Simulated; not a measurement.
# Band structure of CsSnBr₃

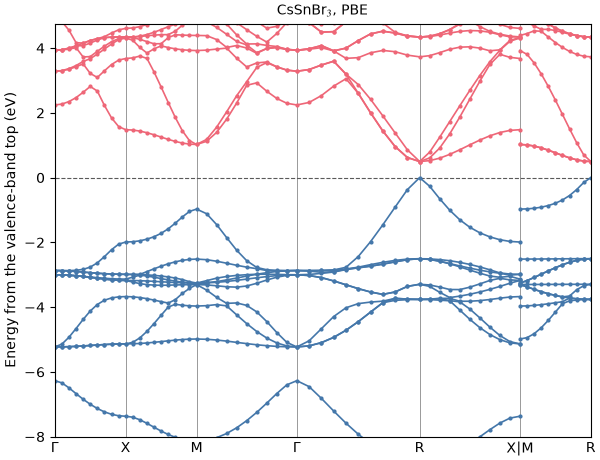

CsSnBr₃ in the cubic space group Pm3̄m, a = 5.839 Å. These bands were calculated with the PBE functional (a plane-wave cutoff of 420 eV and 4 × 4 × 4 k-points). Dots are the computed points. Zero is the top of the valence band.

Both band edges lie at R on this path. The gap is 0.50 eV and direct on this path, to within 0.01 eV. The top valence bands (9 of them) reach down to −5.2 eV. The run leaves out spin–orbit coupling, which for Sn splits and shifts bands noticeably.

| point | highest filled (eV) | lowest empty (eV) | difference (eV) |
| --- | --- | --- | --- |
| Γ | −2.87 | 2.24 | 5.11 |
| X | −1.99 | 1.48 | 3.47 |
| M | −0.97 | 1.02 | 2.00 |
| R | 0.00 | 0.50 | 0.50 |

The run (SCF and bands, PBE, CsSnBr3, 5 atoms, k-mesh 4×4×4, cutoff 420 eV) took 8.3 s on 4 threads of Intel Xeon Platinum 8488C (Sapphire Rapids), shared host.
